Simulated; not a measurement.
# LiC: density of states around the gap, and what it means for S

LiC (space group Immm, No. 71); a = 3.652 Å, b = 4.831 Å and c = 5.434 Å. The bands were computed in the unnamed code with LDA on 12 × 12 × 12 k-points. Transport follows from them with one relaxation time τ for all states and with bands that stay as they are when carriers are added. The run uses the measured cell.

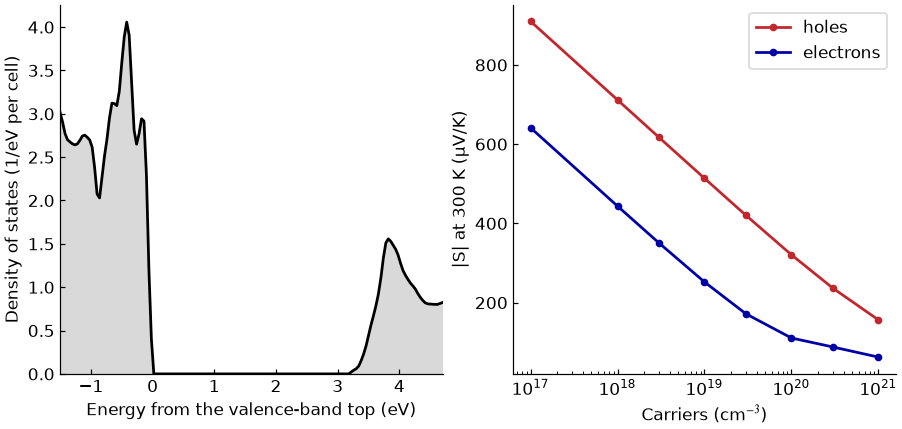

The computed gap is 3.20 eV; gaps from LDA are as a rule too small. Within 0.3 eV of the edges of the gap the cell has 0.66 states below and 0.045 above, both spins counted. Where an edge holds more states, the same number of carriers leaves the Fermi level further out of the band, so |S| is larger for holes: 321 against 111 µV/K for electrons at 10²⁰ cm⁻³.

Wall times in the study that this comes from, which may hold more runs than are used here (unnamed code, LDA, LiC, 4 atoms, k-mesh 8×8×8, cutoff 420 eV), all on 2 threads of Arm Neoverse V2, shared host:

| run | dense mesh | runs | wall time |
| --- | --- | --- | --- |
| SCF | – | 1 | 1.6 s |
| SCF, dense-mesh levels and bands, from a saved state | 12×12×12 | 1 | 4.4 s |
| SCF and states at listed k-points, from a saved state | – | 3 | 1.5 to 3.7 s each |
